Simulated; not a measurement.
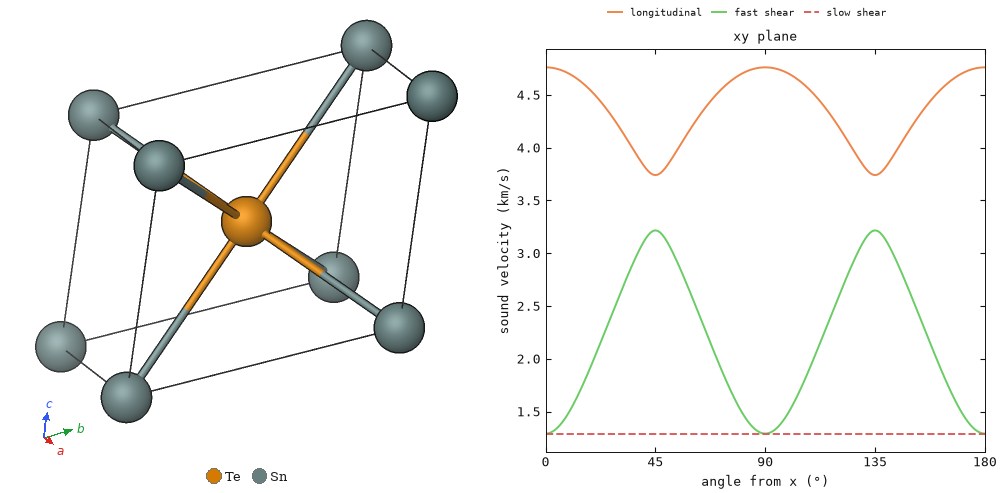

The picture above shows the sound velocities against the direction of travel in the xy plane, from the elastic constants and the density for SnTe, space group Fm-3m (No. 225). The cell is drawn beside the plot.

The given structure:
```yaml
crystal:
  lattice:
    - [0.00000, 3.15085, 3.15085]
    - [3.15085, 0.00000, 3.15085]
    - [3.15085, 3.15085, 0.00000]
  atoms:
    - { symbol: Te, position: [0.50000, 0.50000, 0.50000] }
    - { symbol: Sn, position: [0.00000, 0.00000, 0.00000] }
```

Computed with an electronic-structure code: plane-wave DFT, no spin polarisation; elastic constants in Voigt order on the axes of the given cell. Level: BLYP.

k mesh 6×6×6; occupations Fermi–Dirac; smearing width 0.1 eV; potentials built-in PAW; wave cutoff 420 eV; density cutoff 1680 eV.

Q: How fast does sound travel along the Cartesian axes?

A: Along x the longitudinal wave runs at 4.76 km/s and the transverse ones at 1.29 and 1.29 km/s, the same along y and z; along x + y they run at 3.74, 3.22 and 1.29 km/s (density 6.54 g/cm³).

Caveats: the functional was run on potentials made for another functional.

The BLYP elastic-constant run behind this (2 atoms in its input) needed 17 s (wall time) on 2 threads of Arm Neoverse V2. The host was shared with other jobs. The program was a development build.
